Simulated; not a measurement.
## Run report: TaC, single-point calculation

- system: TaC (2 atoms in the cell)
- method: DFT PBE, scalar-relativistic, plane waves, PAW, no spin polarisation

The structure derives from an entry of the Crystallography Open Database. Figures and captions count atoms from 1; the log counts them from 0 in places.

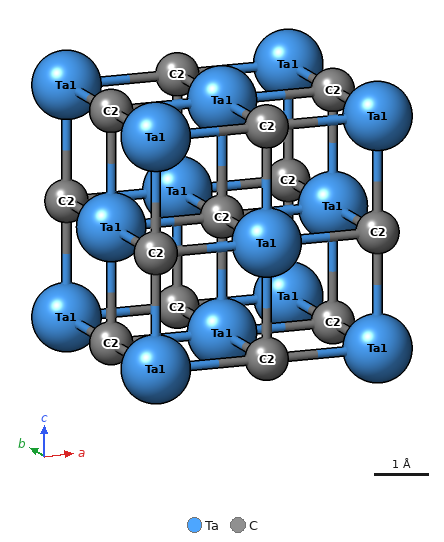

Fig. 1: The input geometry (ball-and-stick view of the cell 4 times as large as that of the calculation, set on its symmetry axes, seen slightly off an axis; atoms are numbered from 1 in the order of the input).

Input file
```yaml
crystal:
  lattice:
    - [0.0, 2.2343987254, 2.2343987254]
    - [2.2343987254, 0.0, 2.2343987254]
    - [2.2343987254, 2.2343987254, 0.0]
  atoms:
    - { symbol: Ta, position: [0.0, 0.0, 0.0] }
    - { symbol: C, position: [0.5, 0.5, 0.5] }
basis:
  ecutwfc: 420
  ecutrho_ratio: 4
kpoints:
  mp_grid: { grid: [14, 14, 14] }
hamiltonian:
  xc: pbe
scf:
  occupations: { method: gaussian, width: 0.05 }
output:
  forces: true
  stress: true
  eigenvalues: true
```

Run as:
```bash
dft run input.yaml --threads 8 --pin off --max-ram 15360MiB --backend cpu --events-out ev --progress --plain --runs-dir out
```

Log
```
Engine: dft, x86_64-unknown-linux-gnu
Pseudopotentials: kind: paw
Pseudopotential: Ta, paw, valence charge 13, recommended cutoff 420 eV (normal), Ta.paw
Pseudopotential: C, paw, valence charge 4, recommended cutoff 420 eV (normal), C.paw
Functional definition: PBE
  parameter kappa = 0.804
  parameter beta = 0.06672455060314922
  exchange = pbe_x(kappa = kappa, mu = beta*pi^2/3)
  correlation = pbe_c(beta = beta)
Crystal: 2 atoms, lattice volume = 22.311 Å³
Basis set: ecut = 420 eV, 411 PW (Γ), exchange–correlation on 48×48×48 points (8 copies of the dense FFT grid, shifted against one another)
Bands: 13, of which v1, the nominal top of the filled ones, is band 9 counted from 1 (8 counted from 0)
Symmetry: 48 space group operations
Space group: Fm-3m (ITA 225), of the structure as read, at distance tolerance 2.8e-5 Å
k-points: 104 of 2744
Non-local potential: Ta, projectors of the file, l = 0: 3, l = 1: 2, l = 2: 2, l = 3: 1
Non-local potential: C, projectors of the file, l = 0: 2, l = 1: 2, l = 2: 1
PAW form: soft (Blöchl's): semilocal exchange-correlation on the pseudo side does not see the compensation charge
PAW one-centre angular grid: Ta, 590 points (default); XC on 64 Gauss nodes
PAW one-centre angular grid: C, 110 points (default); XC on 64 Gauss nodes
Initial density: superposition of atomic densities (neutral atoms: chi_scale 0, normalization atom), corrected by the library's trained network
Initial wavefunctions: pseudopotential atomic-orbital guess
Functional: x = pbe(κ = 0.804, μ = 0.2195149727645171), c = pbe(β = 0.06672455060314922)
SCF iter   1: F=—  HF=-10184.380486 eV  |F-HF|=—  |Δ(HF+E_count)|=         —  Δρ=1.55e-3  dr2=2.14e-4  ethr=1.77e-3  ⟨swp⟩=6.0  Hψ=7186  notcnv=0
preconditioner: auto → none  [metal: Δε(μ)=0.042 eV  Ē_g=10.250 eV  σ=0.050 eV  W_gap=0.43  n_scr=8 (ndim 8)  ℏωp=23.6 eV  f_vac=0.000  D(μ)=1.23/eV (n_scr^D=14)  sad-step TF]
SCF iter   2: F=—  HF=-10184.380524 eV  |F-HF|=—  |Δ(HF+E_count)|=   3.80e-5  Δρ=1.01e-3  dr2=1.12e-4  ethr=1.26e-6  ⟨swp⟩=2.3  Hψ=2901  notcnv=0
SCF iter   3: F=—  HF=-10184.380622 eV  |F-HF|=—  |Δ(HF+E_count)|=   9.79e-5  Δρ=3.33e-4  dr2=1.20e-5  ethr=6.58e-7  ⟨swp⟩=2.0  Hψ=1825  notcnv=0
SCF iter   4: F=—  HF=-10184.380618 eV  |F-HF|=—  |Δ(HF+E_count)|=   4.59e-6  Δρ=1.21e-4  dr2=1.21e-6  ethr=7.06e-8  ⟨swp⟩=2.3  Hψ=2232  notcnv=0
iter 5 did not close the SCF: its close was put off for the readings that it lacked (scf_convergence_deferred on its scf_iter line)
SCF iter   5: F=-10184.380618 eV  HF=-10184.380618 eV  |F-HF|=2.51e-9  |Δ(HF+E_count)|=   1.92e-7  Δρ=8.50e-6  dr2=8.35e-9  ethr=7.15e-9  ⟨swp⟩=3.0  Hψ=2502  notcnv=0
SCF iter   6: F=-10184.380618 eV  HF=-10184.380618 eV  |F-HF|=2.80e-10  |Δ(HF+E_count)|=   5.76e-9  Δρ=1.77e-6  dr2=4.35e-10  ethr=4.91e-11  ⟨swp⟩=3.1  Hψ=4807  notcnv=0
SCF 1 converged in 6 iterations: F = -10184.380618 eV  dr2 = 4.35e-10
  greatest PAW one-centre occupation: 0.999 electrons in one spin orbital (limit 2), on the Ta atom at site 0 (counted from 0), in its partial waves of l = 0
```

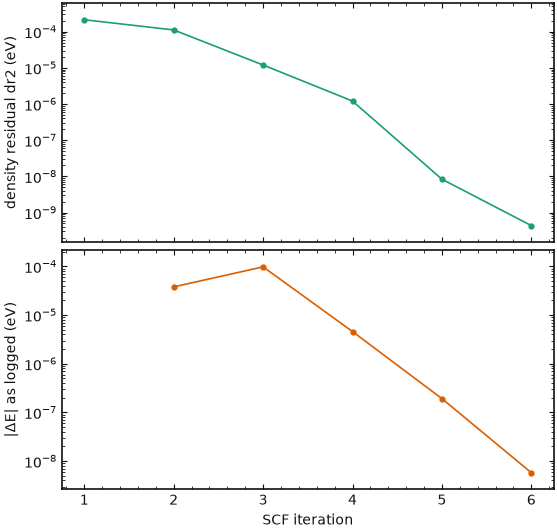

Fig. 2: Convergence of the self-consistent field: density residual dr2 and size of the energy change against the SCF iteration. The residual falls at every step.

```
SCF converged after 6 iterations
Free energy (F): -10184.380618 eV
Harris-Foulkes:  -10184.380618 eV  (|F-HF|=2.80e-10)
Internal energy: -10184.379121 eV  (E = F + TS)
E sigma→0 (E₀):  -10184.379869 eV
Entropy (-TS):   -0.001497 eV (-0.748 meV/atom)
Fermi energy:    19.923969 eV
--- Per-component energies (eV) ---
  E_band       = -67.374284
  E_kinetic    = 456.534263
  E_local      = -558.278263  (includes V_loc(G=0)·N_el)
  E_nonlocal   = 40.897897
  E_hartree    = 189.493480
  E_xc         = -267.998348
  E_vxc        = -265.609509  (∫ρ·V_xc dr)
  E_paw        = -8495.873777  (= ΣΔE_a)
  E_vpaw       = -119.905707  (= ΣTr[D̂ρ^β])
  E_aug_tail   = 0.000159  (compensation charges beyond the density's cutoff)
  E_ewald      = -1549.154532
  E_smearing   = -0.001497  (= −TS)
  E_closure    = 0.000000  (closes the sum)
  Σ components = -10184.380618   (vs F -10184.380618, Δ=0.00e0)
--- Forces (eV/Å), atoms counted from 1 ---
  atom   1  Ta    -0.00000000     0.00000000     0.00000000
  atom   2  C      0.00000000    -0.00000000     0.00000000
  max |Σ_I F_I| component: 3.29e-30 eV/Å
--- Stress (GPa, compression-positive) ---
        1.507494       0.000000      -0.000000
        0.000000       1.507494      -0.000000
        0.000000       0.000000       1.507494
  P = ⅓ Tr σ = 1.5075 GPa (15.075 kbar)
--- Band table (eV; the first three rows and the last of 104) ---
  k-point 0: bands = ["-48.9351", "-15.2076", "-15.2076", "-15.2076", "5.0846", "18.5175", "18.5175", "18.5175", "19.3296", "19.3296", "19.3296", "20.4857", "20.4857"]
  k-point 1: bands = ["-48.9330", "-15.2440", "-15.2113", "-15.2113", "5.2257", "17.7741", "18.1446", "18.1446", "18.9879", "18.9879", "19.7661", "21.4812", "21.4812"]
  k-point 2: bands = ["-48.9268", "-15.3445", "-15.2215", "-15.2215", "5.6350", "16.5610", "17.1223", "17.1223", "19.2847", "19.2847", "20.2166", "23.0337", "23.0337"]
  k-point 103: bands = ["-48.8759", "-15.6802", "-15.5970", "-15.4590", "7.9860", "14.7078", "14.8521", "14.8804", "20.7528", "22.0608", "23.8961", "24.6628", "26.1683"]
```

Results in brief

| quantity | value |
| --- | --- |
| outcome | converged |
| space group (tolerance 0.01 Å) | Fm-3m (225) |
| electrons treated | 17 |
| free energy | −10184.3806 eV |
| Fermi energy | 19.924 eV |
| gap on the k-point mesh | none (metallic) |
| pressure | 1.51 GPa |
| largest force (length of the vector) | under 0.001 eV/Å |
| hardware | 8 threads of Intel Xeon @ 2.50GHz (Skylake/Cascade Lake), 189 GiB of memory available, shared host |
| wall time | 2.9 s (CPU time 5.5 s) |
| peak memory | 0.35 GiB |

Remarks

Spin–orbit coupling is left out, which matters for Ta.
